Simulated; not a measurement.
# V_Bi (site 1) (0) in a 64-atom cell of SiBi2O5 (Cmc2_1), part 2 of 2

Aim: the structure, spin and electronic states of V_Bi (site 1) in SiBi2O5 (Cmc2_1) with charge 0. The model is a cell of 64 host atoms with 1 Bi taken out.

Plane-wave PAW DFT, PBEsol; relaxation and single points of a defect supercell.

So far: Set-up; Relaxing the atoms, PBEsol.

## 3. Single point on the relaxed structure

Level of this step: plane-wave PAW DFT, PBEsol; single point of a neutral defect supercell on the structure relaxed with PBEsol.

This run also reports how far each state near the gap is spread, and the spin density at the nuclei.

The input, q0_M3.point/input.yaml:

```yaml
crystal:
  checkpoint: "../q0_M3.relax.run"
  host: checkpoint
basis:
  ecutwfc: 420
  xc_grid: 2
hamiltonian:
  xc: pbesol
kpoints:
  mp_grid: { grid: [1, 1, 1], shift: [0.25, 0.25, 0.25] }
magnetization:
  spin_polarized: true
  initial_magnetization: 3
  spin_locking: { lock_magnetization: hard }
scf:
  occupations: { method: fermi_dirac, width: 0.01 }
  max_iter: 80
output:
  forces: true
  eigenvalues: true
  charged_corrections:
    epsilon: [4.57, 5.22, 5.26]
    static_epsilon: [17.71, 36.94, 38.67]
    defect_position: [0.377758, 0.52739, 0.669469]
  eigenstates: { localisation: true }
  populations: true
  efg: {}
checkpoint:
  read: "../q0_M3.relax.run"
  write: "../q0_M3.point.run"
  compress: false
  write_wavefunctions: false
  write_every: 100000
```

On the command line:

```
$ dft run input.yaml --threads 4 --pin off --max-ram 6594MiB --backend cpu --events-out ev --progress --plain --runs-dir out
```

Numbers of over 12 decimals in the logs are rounded to 6 here.

Output:

```text
[...]
crystal.checkpoint: the structure is that of <dir>, a `relax` run, at its step 16: its result, under pbesol at a charge of 0 e; 63 atoms read, 0 with a starting moment; crystal.structure_sha256 for this input is
Bi: output.efg is read without spin–orbit coupling, which moves field gradients at and beside such atoms by some per cent and up to a factor of two; PAW files take it under magnetization.noncollinear and magnetization.spin_orbit
[...]
Crystal: 63 atoms, lattice volume = 885.907 Å³
Basis set: ecut = 420 eV, 17341 PW (Γ), exchange–correlation on 144×150×108 points (8 copies of the dense FFT grid, shifted against one another)
Bands: 313, of which v1, the nominal top of the filled ones, is band 249 counted from 1 (248 counted from 0)
Symmetry: 1 space group operations
[...]
k-points: 1
[...]
Stability of the state it starts from, as read at its close in the collinear treatment: not read negative (Ritz values of 1 − χ₀K, real part plus size of imaginary part, from 0.96 to 1.0, by its mixing steps under no symmetry); [...]
Starting moments: Σ|m| = 3 μB on 63 of 63 sites; this step starts from the density that it was given
[...]
iter 1 solved again at ethr=3.20e-11 eV; its pass at ethr=3.10e-3 eV (dr2=1.59e-7 eV) is discarded
[...]
SCF iter   4: F=-211047.599906 eV  HF=-211047.599906 eV  |F-HF|=5.59e-9  |Δ(HF+E_count)|=   4.07e-9  Δρ=5.77e-7 (↑3.03e-7 ↓5.77e-7)  dr2=7.29e-9  dr2_m=3.81e-10  M=3.000 μB ∫|m|=3.227 μB  ethr=1.85e-12  ⟨swp⟩=2.5  Hψ=1132  notcnv=0
SCF 1 converged in 4 iterations: F = -211047.599906 eV  dr2 = 7.29e-9
[...]
SCF converged after 4 iterations
Magnetization: 3.0000 μB (250.0000 up, 247.0000 down)
Absolute magnetization: 3.2105 μB (∫|ρ↑−ρ↓|, with the PAW one-centre terms)
[...]
Per-site moments (μB) at R_I (Å): [(-6.370798772233207e-5, 0.664972), (-0.000324147, 0.664812), (0.00848402, 0.898751), [... 60 left out ...]
Free energy (F): -211047.599906 eV
[...]
Internal energy: -211047.599809 eV  (E = F + TS)
E sigma→0 (E₀):  -211047.599858 eV
Entropy (-TS):   -0.000097 eV (-0.002 meV/atom)
Fermi energy:    7.804067 (↑ 9.481656, ↓ 7.761450) eV
[...]
--- Forces (eV/Å), atoms counted from 1 ---
  atom   1  Si    -0.00287048    -0.01250924    -0.00993722
  atom   2  Si    -0.00921833    -0.02909231    -0.00505633
  [... 2 atoms left out ...]
  atom   5  Bi    -0.00264600     0.01271705     0.00555947
  [... 2 atoms left out ...]
  atom   8  O     -0.00011522     0.01079588     0.00538791
  [... 1 atom left out ...]
  atom  10  O      0.01117160     0.01245656    -0.01505895
  [... 5 atoms left out ...]
  atom  16  O      0.00761017     0.00244635    -0.00946417
  [... 5 atoms left out ...]
  atom  22  O      0.00578134     0.00085659    -0.00020876
  [... 1 atom left out ...]
  atom  24  O     -0.00337575    -0.00116720    -0.00595393
  [... 1 atom left out ...]
  atom  26  O      0.00315327     0.00479212    -0.00043675
  [... 1 atom left out ...]
  atom  28  O      0.00673001    -0.01070353     0.00341236
  atom  29  O      0.00175360    -0.00159111     0.00691972
  [... 28 atoms left out ...]
  atom  58  O      0.00957239    -0.00636041     0.01013598
  [... 5 atoms left out ...]
  max |Σ_I F_I| component: 3.75e-6 eV/Å
--- PAW observables at the nuclei: V_zz in 10²¹ V/m², potentials from the cell's mean, atoms counted from 1 ---
  [... 8 lines on atoms farther from the defect left out ...]
  atom   5  Bi V_zz =   -34.547888   η = 0.8339   by run symmetry: allowed
            electrostatic potential = -17828.694229 V   contact ρ = 17884021.416266 e/Å³   contact ρ_s (e/Å³): all electrons +87.863060, valence +87.547532
  [... 4 lines on atoms farther from the defect left out ...]
  atom   8  O  V_zz =    -9.366281   η = 0.5337   by run symmetry: allowed
[...]
atom  10  O  V_zz =   -11.797791   η = 0.1102   by run symmetry: allowed
[...]
atom  16  O  V_zz =    -6.327488   η = 0.8886   by run symmetry: allowed
[...]
atom  22  O  V_zz =    -9.132660   η = 0.4103   by run symmetry: allowed
[...]
atom  24  O  V_zz =    -7.610947   η = 0.3986   by run symmetry: allowed
[...]
atom  26  O  V_zz =    +5.004113   η = 0.7895   by run symmetry: allowed
[...]
atom  28  O  V_zz =    +9.652331   η = 0.1306   by run symmetry: allowed
[...]
atom  29  O  V_zz =    +9.539520   η = 0.1252   by run symmetry: allowed
[...]
atom  58  O  V_zz =    +5.906269   η = 0.6029   by run symmetry: allowed
[...]
--- Band table (eV) ---
[...]
--- Löwdin populations: 63 sites ---
  site symbol       q [e]    m [muB]
     0     Si      2.4081    -0.0011
     1     Si      2.4007    -0.0052
  [... 2 atoms left out ...]
     4     Bi     13.4410     0.1349
  [... 2 atoms left out ...]
     7      O      6.7176     0.2044
  [... 1 atom left out ...]
     9      O      6.6868     0.3593
  [... 5 atoms left out ...]
    15      O      6.7677     0.1711
  [... 5 atoms left out ...]
    21      O      6.7185     0.1491
  [... 1 atom left out ...]
    23      O      6.7400     0.0333
  [... 1 atom left out ...]
    25      O      6.8092     0.0695
  [... 1 atom left out ...]
    27      O      6.7837     0.0185
    28      O      6.7832     0.0165
  [... 28 atoms left out ...]
    57      O      6.8219     0.0306
  [... 5 atoms left out ...]
  spilling = 0.007164 (of n_electrons = 497.000000)
```

The job ended after 15 s (4 threads of AMD EPYC 9R45, shared host; peak memory 2.9 GiB).

From eigenstates.tsv, first k-point; energies on the run's zero. The participation number counts the atoms that a state is spread over, of 63; bands count from 0.

| spin | band | energy (eV) | occupation | participation | largest share on | share |
| --- | --- | --- | --- | --- | --- | --- |
| down | 241 | 7.448 | 1.00 | 34.1 | O58 | 0.08 |
| down | 242 | 7.545 | 1.00 | 20.9 | O24 | 0.13 |
| down | 243 | 7.563 | 1.00 | 38.4 | O40 | 0.05 |
| down | 244 | 7.638 | 1.00 | 32.6 | O10 | 0.08 |
| down | 245 | 7.654 | 1.00 | 34.9 | O23 | 0.06 |
| down | 246 | 7.686 | 1.00 | 23.2 | O8 | 0.11 |
| down | 247 | 7.836 | 0.00 | 25.1 | O16 | 0.08 |
| down | 248 | 7.929 | 0.00 | 17.5 | O8 | 0.10 |
| down | 249 | 8.095 | 0.00 | 11.9 | O10 | 0.17 |
| down | 250 | 11.231 | 0.00 | 47.9 | Bi34 | 0.04 |
| down | 251 | 11.949 | 0.00 | 33.4 | Bi53 | 0.08 |
| up | 244 | 7.503 | 1.00 | 26.4 | O24 | 0.10 |
| up | 245 | 7.574 | 1.00 | 40.3 | O63 | 0.05 |
| up | 246 | 7.590 | 1.00 | 32.2 | O40 | 0.07 |
| up | 247 | 7.632 | 1.00 | 39.2 | O54 | 0.05 |
| up | 248 | 7.650 | 1.00 | 29.5 | O7 | 0.07 |
| up | 249 | 7.772 | 1.00 | 19.7 | Bi35 | 0.11 |
| up | 250 | 11.191 | 0.00 | 47.9 | Bi4 | 0.04 |
| up | 251 | 11.915 | 0.00 | 35.0 | Bi53 | 0.07 |
| up | 252 | 11.984 | 0.00 | 36.6 | Bi34 | 0.08 |
| up | 253 | 12.053 | 0.00 | 40.6 | Bi51 | 0.06 |
| up | 254 | 12.132 | 0.00 | 41.3 | Bi51 | 0.05 |

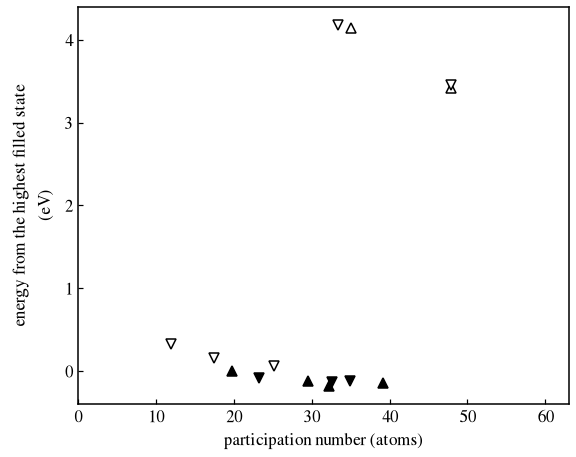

States next to the filling edge at the first k-point: energy against spread. Filled marks are occupied, open marks empty; triangles up and down are the spins.

Under PBEsol at one point at (¼, ¼, ¼), the highest filled state is spin up, spread over 20 of 63 atoms, and the lowest empty one, 0.06 eV above it, is spin down, spread over 25 of 63 atoms.

Valence electrons by atom (Löwdin), nearest atoms first, with the excess over far atoms of the same element, which can also hold differences between inequivalent host sites (the log counts sites from 0):

| atom | distance from the centre (Å) | electrons | excess |
| --- | --- | --- | --- |
| O8 | 2.44 | 6.718 | -0.082 |
| O22 | 2.48 | 6.719 | -0.081 |
| O10 | 2.57 | 6.687 | -0.113 |
| O24 | 2.58 | 6.740 | -0.060 |
| O16 | 2.71 | 6.768 | -0.032 |
| O58 | 2.80 | 6.822 | 0.022 |
| O29 | 3.18 | 6.783 | -0.017 |
| O28 | 3.18 | 6.784 | -0.016 |

The largest moments in the atoms' spheres: O10 0.33, O8 0.18, O41 0.17, O9 0.15, O22 0.14, O16 0.13 μB.

Isotropic hyperfine couplings from the contact spin densities (Fermi contact term with core polarisation, no dipolar part), the largest:

| atom | isotope | distance from the centre (Å) | contact spin density (e/Å³) | A (MHz) |
| --- | --- | --- | --- | --- |
| Bi35 | 209Bi | 3.66 | 112 | 4037.1 |
| Bi6 | 209Bi | 3.81 | 95.7 | 3453.5 |
| Bi5 | 209Bi | 3.39 | 87.9 | 3172.3 |
| Bi36 | 209Bi | 3.42 | 25.0 | 904.1 |
| Bi4 | 209Bi | 3.66 | 17.0 | 612.7 |
| Bi3 | 209Bi | 5.43 | 13.5 | 486.3 |
| Bi52 | 209Bi | 3.96 | 8.41 | 303.5 |
| Bi37 | 209Bi | 6.47 | 8.33 | 300.8 |
| Bi19 | 209Bi | 6.40 | 4.03 | 145.5 |
| Bi51 | 209Bi | 6.35 | 3.88 | 139.9 |

## 4. Results

```json
{"charge": "0", "total moment": "3.00 μB, locked in the input", "energy over the lowest state of this charge, uncorrected": "0.33 eV", "energy gained in the first finished relaxation of this state as set up": "1.46 eV, from the randomly displaced start", "largest displacement from the ideal sites": "0.45 Å", "atoms nearest to the centre": "O 2.44, O 2.48, O 2.57, O 2.58, O 2.71, O 2.80 Å", "highest filled state at the first k-point": "spin up, spread over 20 of 63 atoms", "lowest empty state at the first k-point": "0.06 eV above it, spin down, spread over 25 of 63 atoms", "largest moment in an atom's sphere": "0.33 μB on O10", "largest contact hyperfine coupling": "4037 MHz (209Bi, Bi35)"}
```

**Reading.** At charge 0 the cell relaxes by 1.46 eV from its start (a figure that depends in part on that start) in its first finished relaxation; after the last one (PBEsol) atoms stand up to 0.45 Å from the ideal sites; at the first k-point the highest filled state is spread over 20 of 63 atoms and the lowest empty one lies 0.06 eV above it. Another run of this charge, with another spin or start, lies 0.33 eV lower under PBEsol at one point at (¼, ¼, ¼), so this is not the ground state. The energy fell by 1.461 eV from the randomly displaced start; against the sites as typed, O10 ends farthest off, by 0.45 Å, once the mean shift is taken out. Keep in mind: one k-point off the zone centre stands for the whole zone; the images are only 8.1 Å apart; PBEsol makes the gap too small and tends to spread out bound carriers; spin–orbit coupling, which can matter with heavy atoms, is left out.

[Logs are printed without paths, hosts, clocks, repeated set-up lines and the standing remarks that a program may print on its own settings, such as how far it seeks lower states.]

[Hosts, paths, dates, database ids (printed as entryN), source tags and the programs' standing remarks are cut or masked in the printed files.]

[A defect's name tells the site on which it was built; relaxed atoms can leave that site.]

[For some hosts the program warned that the k-mesh of the response run may be too coarse for force constants and the static dielectric constant; such warnings are not shown here.]
